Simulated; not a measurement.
Single-point calculation of CoTe

System: CoTe (P6₃/mmc, 4 atoms in the cell).
Method: DFT PBE, scalar-relativistic, plane waves, PAW, spin-polarised.

The structure derives from an entry of the Crystallography Open Database. Figures and captions count atoms from 1; the log counts them from 0 in places.

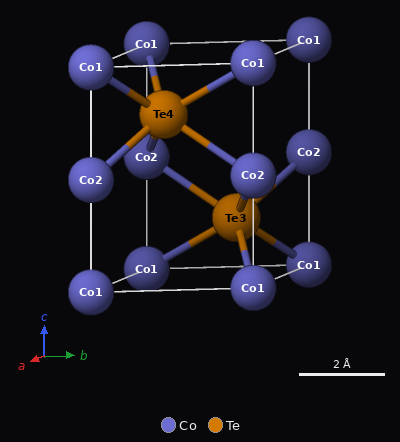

Fig. 1: The structure as given in the input (ball-and-stick view of the cell of the calculation, seen slightly off an axis; atoms are numbered from 1 in the order of the input). An atom can appear more than once, as a periodic image.

## The input
```yaml
crystal:
  lattice:
    - [3.885998295, 0.0, 0.0]
    - [-1.9429991474, 3.3653732425, 0.0]
    - [0.0, 0.0, 5.3600004667]
  atoms:
    - { symbol: Co, position: [0.0, 0.0, 0.0], spin: 3.0 }
    - { symbol: Co, position: [0.0, 0.0, 0.5], spin: 3.0 }
    - { symbol: Te, position: [0.3333333333, 0.6666666667, 0.25] }
    - { symbol: Te, position: [0.6666666667, 0.3333333333, 0.75] }
basis:
  ecutwfc: 420
  ecutrho_ratio: 4
kpoints:
  mp_grid: { grid: [10, 10, 6] }
hamiltonian:
  xc: pbe
scf:
  occupations: { method: gaussian, width: 0.05 }
output:
  forces: true
  stress: true
  eigenvalues: true
  populations: true
magnetization:
  spin_polarized: true
```

Machine: 4 threads of AMD EPYC (Zen 5), 32 GiB of memory available, shared host.

Launched with:
```bash
dft run input.yaml --threads 4 --pin off --max-ram 9216MiB --backend cpu --events-out ev --progress --plain --runs-dir out
```

## The program's output
```
Engine: dft, x86_64-unknown-linux-gnu
Pseudopotentials: kind: paw
Pseudopotential: Co, paw, valence charge 17, recommended cutoff 420 eV (normal), Co.paw
Pseudopotential: Te, paw, valence charge 16, recommended cutoff 420 eV (normal), Te.paw
Functional definition: PBE
  parameter kappa = 0.804
  parameter beta = 0.06672455060314922
  exchange = pbe_x(kappa = kappa, mu = beta*pi^2/3)
  correlation = pbe_c(beta = beta)
Crystal: 4 atoms, lattice volume = 70.097 Å³
Basis set: ecut = 420 eV, 1397 PW (Γ), exchange–correlation on 54×54×72 points (8 copies of the dense FFT grid, shifted against one another)
Bands: 44, of which v1, the nominal top of the filled ones, is band 33 counted from 1 (32 counted from 0)
Symmetry: 24 space group operations
Space group: P63/mmc (ITA 194), of the structure as read, at distance tolerance 4.1e-5 Å
Magnetic group: BNS 194.263 (UNI 1493), of the structure as read, at distance tolerance 4.1e-5 Å
k-points: 56 of 600
Non-local potential: Co, projectors of the file, l = 0: 3, l = 1: 2, l = 2: 3, l = 3: 1
Non-local potential: Te, projectors of the file, l = 0: 2, l = 1: 2, l = 2: 2, l = 3: 2
PAW form: soft (Blöchl's): semilocal exchange-correlation on the pseudo side does not see the compensation charge
PAW one-centre angular grid: Co, 590 points (default); XC on 64 Gauss nodes
PAW one-centre angular grid: Te, 590 points (default); XC on 64 Gauss nodes
Initial density: superposition of atomic densities (chi_scale 0.1, normalization cell)
Starting moments: Σ|m| = 6 μB on 2 of 4 sites
Initial wavefunctions: pseudopotential atomic-orbital guess
Functional: x = pbe(κ = 0.804, μ = 0.2195149727645171), c = pbe(β = 0.06672455060314922)
iter 1 solved again at ethr=2.65e-3 eV; its pass at ethr=3.10e-3 eV (dr2=1.75e0 eV) is discarded
SCF iter   1: F=—  HF=-24209.228600 eV  |F-HF|=—  |Δ(HF+E_count)|=         —  Δρ=1.45e-1 (↑1.21e-1 ↓1.45e-1)  dr2=1.76e0  dr2_m=1.12e1  M=2.214 μB ∫|m|=2.457 μB  β_m=0.30  ethr=2.65e-3  ⟨swp⟩=1.2  Hψ=25873  notcnv=0
Mixer restart at iter 1: flushing history
preconditioner: auto → Kerker (q_TF=auto, 2.701 Å⁻¹)  [metal: Δε(μ)=0.006 eV  Ē_g=9.285 eV  σ=0.050 eV  W_gap=0.07  n_scr=22 (ndim 8)  ℏωp=24.3 eV  f_vac=0.000  D(μ)=5.59/eV (n_scr^D=60)]
spin=Collinear: Kerker preconditioning applied to the charge; magnetization (m = ρ↑ − ρ↓) channel mixes plain (no charge-response kernel on spin).
SCF iter   2: F=—  HF=-24210.631005 eV  |F-HF|=—  |Δ(HF+E_count)|=    1.40e0  Δρ=1.27e-1 (↑1.02e-1 ↓1.27e-1)  dr2=1.76e0  dr2_m=8.29e0  M=1.714 μB ∫|m|=1.956 μB  β_m=0.35  ethr=2.65e-3  ⟨swp⟩=2.0  Hψ=6379  notcnv=0
SCF iter   3: F=—  HF=-24212.541025 eV  |F-HF|=—  |Δ(HF+E_count)|=    1.91e0  Δρ=4.25e-2 (↑4.25e-2 ↓3.04e-2)  dr2=3.44e-1  dr2_m=7.89e-1  M=0.573 μB ∫|m|=0.731 μB  β_m=0.55  ethr=2.65e-3  ⟨swp⟩=3.0  Hψ=8586  notcnv=0  defer=270
SCF iter   4: F=—  HF=-24212.160352 eV  |F-HF|=—  |Δ(HF+E_count)|=   3.81e-1  Δρ=8.56e-3 (↑6.01e-3 ↓8.56e-3)  dr2=5.47e-2  dr2_m=2.18e-2  M=0.155 μB ∫|m|=0.221 μB  β_m=0.61  ethr=5.22e-4  ⟨swp⟩=2.7  Hψ=8237  notcnv=0  defer=537
SCF iter   5: F=—  HF=-24212.299118 eV  |F-HF|=—  |Δ(HF+E_count)|=   1.39e-1  Δρ=1.48e-2 (↑1.48e-2 ↓5.36e-3)  dr2=1.39e-1  dr2_m=1.78e-2  M=0.129 μB ∫|m|=0.185 μB  β_m=0.78  ethr=8.28e-5  ⟨swp⟩=2.0  Hψ=6398  notcnv=0  defer=537
SCF iter   6: F=—  HF=-24212.344631 eV  |F-HF|=—  |Δ(HF+E_count)|=   4.55e-2  Δρ=7.18e-3 (↑6.93e-3 ↓7.18e-3)  dr2=1.05e-1  dr2_m=4.87e-4  M=0.049 μB ∫|m|=0.069 μB  β_m=0.89  ethr=8.28e-5  ⟨swp⟩=2.0  Hψ=9312  notcnv=0  defer=537
SCF iter   7: F=—  HF=-24212.355302 eV  |F-HF|=—  |Δ(HF+E_count)|=   1.07e-2  Δρ=3.48e-3 (↑1.98e-3 ↓3.48e-3)  dr2=1.52e-3  dr2_m=4.70e-3  M=0.053 μB ∫|m|=0.071 μB  β_m=0.94  ethr=8.28e-5  ⟨swp⟩=2.0  Hψ=7152  notcnv=0  defer=537
SCF iter   8: F=—  HF=-24212.355385 eV  |F-HF|=—  |Δ(HF+E_count)|=   8.39e-5  Δρ=1.22e-3 (↑8.70e-4 ↓1.22e-3)  dr2=2.82e-3  dr2_m=4.29e-5  M=0.005 μB ∫|m|=0.008 μB  β_m=0.93  ethr=2.30e-6  ⟨swp⟩=2.0  Hψ=8208  notcnv=0  defer=542
SCF iter   9: F=—  HF=-24212.355460 eV  |F-HF|=—  |Δ(HF+E_count)|=   7.46e-5  Δρ=4.66e-4 (↑2.95e-4 ↓4.66e-4)  dr2=3.42e-4  dr2_m=6.41e-6  M=0.001 μB ∫|m|=0.001 μB  β_m=0.97  ethr=2.30e-6  ⟨swp⟩=2.0  Hψ=5737  notcnv=0  defer=520
SCF iter  10: F=—  HF=-24212.355446 eV  |F-HF|=—  |Δ(HF+E_count)|=   1.43e-5  Δρ=4.64e-5 (↑4.64e-5 ↓3.96e-5)  dr2=4.74e-6  dr2_m=5.66e-8  M=0.000 μB ∫|m|=0.000 μB  β_m=0.93  ethr=5.18e-7  ⟨swp⟩=2.0  Hψ=5799  notcnv=0  defer=520
SCF iter  11: F=—  HF=-24212.355448 eV  |F-HF|=—  |Δ(HF+E_count)|=   2.09e-6  Δρ=4.28e-5 (↑4.28e-5 ↓3.93e-5)  dr2=3.79e-6  dr2_m=8.63e-9  M=-0.000 μB ∫|m|=0.000 μB  β_m=0.96  ethr=7.18e-9  ⟨swp⟩=2.0  Hψ=5656  notcnv=0  defer=520
SCF iter  12: F=—  HF=-24212.355448 eV  |F-HF|=—  |Δ(HF+E_count)|=   1.28e-7  Δρ=1.31e-5 (↑1.31e-5 ↓5.22e-6)  dr2=1.86e-7  dr2_m=1.12e-8  M=-0.000 μB ∫|m|=0.000 μB  β_m=0.90  ethr=5.74e-9  ⟨swp⟩=2.0  Hψ=5589  notcnv=0  defer=520
SCF iter  13: F=—  HF=-24212.355448 eV  |F-HF|=—  |Δ(HF+E_count)|=   1.41e-8  Δρ=5.91e-6 (↑3.90e-6 ↓5.91e-6)  dr2=4.67e-8  dr2_m=7.74e-10  M=-0.000 μB ∫|m|=0.000 μB  β_m=0.80  ethr=2.82e-10  ⟨swp⟩=2.1  Hψ=6578  notcnv=0  defer=520
SCF iter  14: F=—  HF=-24212.355448 eV  |F-HF|=—  |Δ(HF+E_count)|=  4.58e-10  Δρ=1.74e-6 (↑1.74e-6 ↓1.02e-6)  dr2=1.04e-9  dr2_m=1.13e-9  M=-0.000 μB ∫|m|=0.000 μB  β_m=0.90  ethr=7.07e-11  ⟨swp⟩=2.0  Hψ=5834  notcnv=0  defer=520
SCF iter  15: F=—  HF=-24212.355448 eV  |F-HF|=—  |Δ(HF+E_count)|=  2.15e-10  Δρ=7.39e-7 (↑7.39e-7 ↓4.65e-7)  dr2=7.98e-10  dr2_m=1.51e-11  M=-0.000 μB ∫|m|=0.000 μB  β_m=0.95  ethr=1.57e-12  ⟨swp⟩=2.0  Hψ=6345  notcnv=0  defer=520
SCF iter  16: F=-24212.355448 eV  HF=-24212.355448 eV  |F-HF|=7.28e-12  |Δ(HF+E_count)|=  5.46e-11  Δρ=7.49e-8 (↑7.49e-8 ↓6.06e-8)  dr2=1.16e-11  dr2_m=2.66e-13  M=-0.000 μB ∫|m|=0.000 μB  ethr=1.21e-12  ⟨swp⟩=6.9  Hψ=17786  notcnv=0
SCF 1 converged in 16 iterations: F = -24212.355448 eV  dr2 = 1.16e-11
  greatest PAW one-centre occupation: 1.001 electrons in one spin orbital (limit 2), on the Co atom at site 1 (counted from 0), in its partial waves of l = 1
```

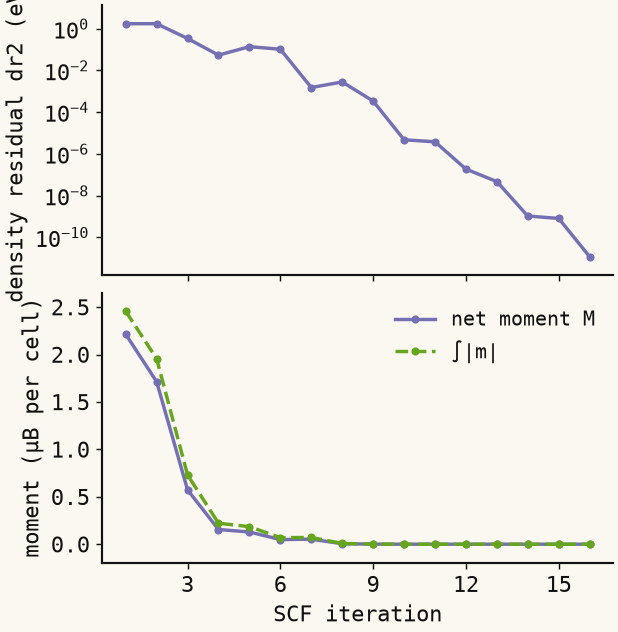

Fig. 2: Convergence of the self-consistent field: density residual dr2 and magnetic moment against the SCF iteration. The residual comes down, with one marked jump up, by a factor of about 2.5, at step 5. The net moment goes from 2.2 to 0.0 μB per cell, and ∫|m| falls to zero.

```
WARN: the starting moments were not kept: the SCF closed with an absolute magnetisation of 9.6e-7 μB, where they sum to 6 μB in size (2 sites). That is at most 0.1 of that sum. Measured as dr2_m measures the in/out step, that magnetisation stands 5.9e-13 eV from none, at or under the dr2_threshold of 1.0e-7 eV: it is no larger than a step whose dr2_m would equal this threshold. The system may hold no moment; this SCF shows only that its start led to no more than that. To try another start: raise the starting moments (crystal.atoms[].spin, magnetization.per_species, magnetization.initial_magnetization, or on a non-collinear deck that types none of these the spinor_matrix: blocks that start its atoms; where the total moment is fixed, keep their sum and leave initial_magnetization as it is; typed ones take the place of any that the run laid by itself, positive ones on a crystal's lanthanoids without a Hubbard term where scf.initial_density.shell_occupations: [] is typed) or, if the notice of its spin-set hold's release reads "site moments contracting" or "site moments show no strong build", lengthen the hold (scf.mixing.spin_hold: { on: { confirm: 4 } }). Each may lead to a state that holds a moment. A second SCF, from the converged charge density, with the starting moments and any scf.initial_density.shell_occupations laid on it anew, would have followed, and was not run: the deck does not ask for one (magnetization.retry_lost_moments is false, the default). To let it run, set magnetization.retry_lost_moments: true and run the deck again, where that key's refused combinations let it; where memory then withholds it, that run's warning says so.
SCF converged after 16 iterations
Magnetization: -0.0000 μB (33.0000 up, 33.0000 down)
Absolute magnetization: 0.0000 μB (∫|ρ↑−ρ↓|, with the PAW one-centre terms)
Spin contamination: 0.0000 ħ² per cell (⟨S²⟩ above its minimum at these occupations)
Per-site moments (μB) at R_I (Å): [(-1.1980701769330265e-7, 1.0779802785662866), (-1.198070178779214e-7, 1.0779802785662866), (-5.354700188812689e-8, 1.0779802785662866), (-5.354700175902678e-8, 1.0779802785662866)]
Free energy (F): -24212.355448 eV
Harris-Foulkes:  -24212.355448 eV  (|F-HF|=7.28e-12)
Internal energy: -24212.351798 eV  (E = F + TS)
E sigma→0 (E₀):  -24212.353623 eV
Entropy (-TS):   -0.003650 eV (-0.913 meV/atom)
Fermi energy:    15.752727 eV
--- Per-component energies (eV) ---
  E_band       = -906.954481
  E_kinetic    = 1275.276955
  E_local      = -8653.747166  (includes V_loc(G=0)·N_el)
  E_nonlocal   = 303.699347
  E_hartree    = 4272.976265
  E_xc         = -567.061220
  E_vxc        = -619.716138  (∫ρ·V_xc dr)
  E_paw        = -12367.304521  (= ΣΔE_a)
  E_vpaw       = -1758.419843  (= ΣTr[D̂ρ^β])
  E_aug_tail   = -0.000208  (compensation charges beyond the density's cutoff)
  E_ewald      = -8476.191249
  E_smearing   = -0.003650  (= −TS)
  E_closure    = -0.000000  (closes the sum)
  Σ components = -24212.355448   (vs F -24212.355448, Δ=0.00e0)
--- Forces (eV/Å), atoms counted from 1 ---
  atom   1  Co     0.00000000    -0.00000000     0.00000000
  atom   2  Co     0.00000000    -0.00000000    -0.00000000
  atom   3  Te    -0.00000000    -0.00000000     0.00000000
  atom   4  Te     0.00000000     0.00000000     0.00000000
  max |Σ_I F_I| component: 1.16e-18 eV/Å
--- Stress (GPa, compression-positive) ---
        0.947804      -0.000000       0.000000
        0.000000       0.947804       0.000000
        0.000000       0.000000      -1.376657
  P = ⅓ Tr σ = 0.1730 GPa (1.730 kbar)
--- Band table (eV; the first three rows and the last of 112) ---
  k-point 0 ↑: bands = ["-78.7871", "-78.7800", "-42.2129", "-42.1301", "-42.0990", "-42.0990", "-42.0911", "-42.0911", "-22.0213", "-22.0213", "-22.0139", "-22.0121", "-21.9997", "-21.9997", "-21.9969", "-21.9969", "-21.9958", "-21.9958", "1.1961", "4.4255", "8.5393", "11.4755", "11.4755", "13.1025", "13.7472", "13.7472", "14.1887", "14.1887", "14.9235", "14.9235", "15.0472", "15.0472", "16.2298", "17.0767", "17.9441", "17.9441", "18.2140", "20.4366", "21.1869", "21.1869", "23.5814", "23.5814", "24.3079", "24.9441"]
  k-point 1 ↑: bands = ["-78.7867", "-78.7805", "-42.2074", "-42.1357", "-42.0985", "-42.0985", "-42.0916", "-42.0916", "-22.0203", "-22.0203", "-22.0138", "-22.0122", "-22.0028", "-22.0028", "-21.9955", "-21.9955", "-21.9952", "-21.9952", "1.3276", "3.9940", "9.1620", "11.5774", "11.5774", "13.1569", "13.6960", "13.6960", "13.8102", "13.8102", "14.7578", "14.7578", "15.6556", "15.6556", "15.9517", "16.3711", "17.8733", "17.8733", "18.5499", "20.8010", "21.1247", "21.1247", "22.8984", "22.8984", "23.9423", "24.7685"]
  k-point 2 ↑: bands = ["-78.7853", "-78.7818", "-42.1923", "-42.1509", "-42.0970", "-42.0970", "-42.0930", "-42.0930", "-22.0173", "-22.0173", "-22.0134", "-22.0125", "-22.0077", "-22.0077", "-21.9947", "-21.9947", "-21.9940", "-21.9940", "1.7163", "3.1515", "10.5459", "11.8771", "11.8771", "12.9829", "12.9829", "13.0900", "13.9884", "13.9884", "14.5289", "14.5289", "15.1974", "15.3961", "16.4594", "16.4594", "17.6302", "17.6302", "19.3392", "21.0606", "21.0950", "21.0950", "21.9573", "21.9573", "23.1950", "23.3224"]
  k-point 55 ↓: bands = ["-78.7835", "-78.7835", "-42.1715", "-42.1715", "-42.0959", "-42.0959", "-42.0956", "-42.0956", "-22.0193", "-22.0193", "-22.0122", "-22.0122", "-22.0019", "-22.0019", "-21.9935", "-21.9935", "-21.9918", "-21.9918", "3.7987", "3.7987", "9.2805", "9.2805", "10.1584", "10.1584", "12.7630", "12.7630", "14.2584", "14.2584", "14.4309", "14.4309", "14.8654", "14.8654", "15.1467", "15.1467", "18.2531", "18.2531", "21.3144", "21.3144", "22.2801", "22.2801", "23.5814", "23.5814", "24.3060", "24.3060"]
--- Löwdin populations: 4 sites ---
  site symbol       q [e]    m [muB]
     0     Co     16.7686    -0.0000
     1     Co     16.7686    -0.0000
     2     Te     15.9450    -0.0000
     3     Te     15.9450    -0.0000
  spilling = 0.008680 (of n_electrons = 66.000000)
```

## File populations.tsv
```
# site	symbol	l	j	q_up	q_dn
# orbitals = lowdin
# n_electrons = 66.000000
# spilling = 0.008680
0	Co	0_3S	-	0.994773	0.994773
0	Co	0_4S	-	0.318071	0.318071
0	Co	1_3P	-	2.998965	2.998965
0	Co	2_3D	-	4.072466	4.072466
1	Co	0_3S	-	0.994773	0.994773
1	Co	0_4S	-	0.318071	0.318071
1	Co	1_3P	-	2.998965	2.998965
1	Co	2_3D	-	4.072466	4.072466
2	Te	0_5S	-	0.900607	0.900607
2	Te	1_5P	-	2.072805	2.072805
2	Te	2_4D	-	4.999092	4.999092
3	Te	0_5S	-	0.900607	0.900607
3	Te	1_5P	-	2.072805	2.072805
3	Te	2_4D	-	4.999092	4.999092
```

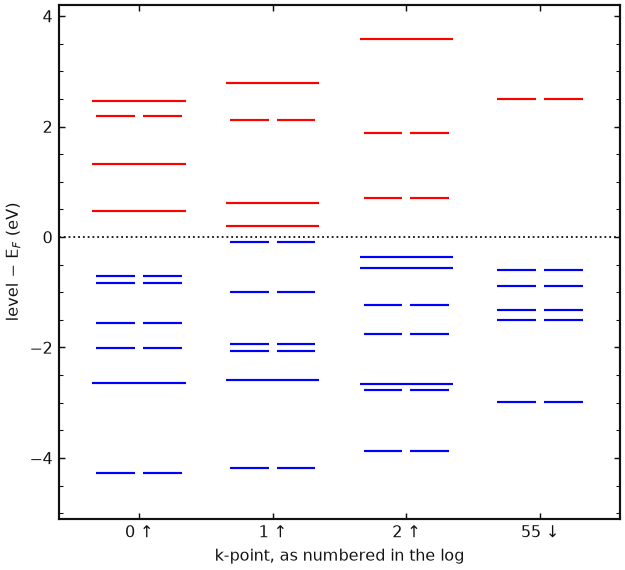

Fig. 3: Kohn–Sham levels near the Fermi level (dotted) at the few k-points that the log prints; levels within 0.02 eV of each other stand side by side. The system is metallic on the full mesh.

## Results in brief

- outcome: converged
- space group (tolerance 0.01 Å): P6₃/mmc (194)
- electrons treated: 66
- free energy: −24212.3554 eV
- Fermi energy: 15.753 eV
- gap on the k-point mesh: none (metallic)
- net moment of the cell: 0.00 μB
- integrated absolute moment: 0.00 μB
- pressure: 0.17 GPa
- largest force (length of the vector): under 0.001 eV/Å
- wall time: 3 s (CPU time 11 s)
- peak memory: 0.64 GiB

Warnings of the run: some starting moments were not kept.
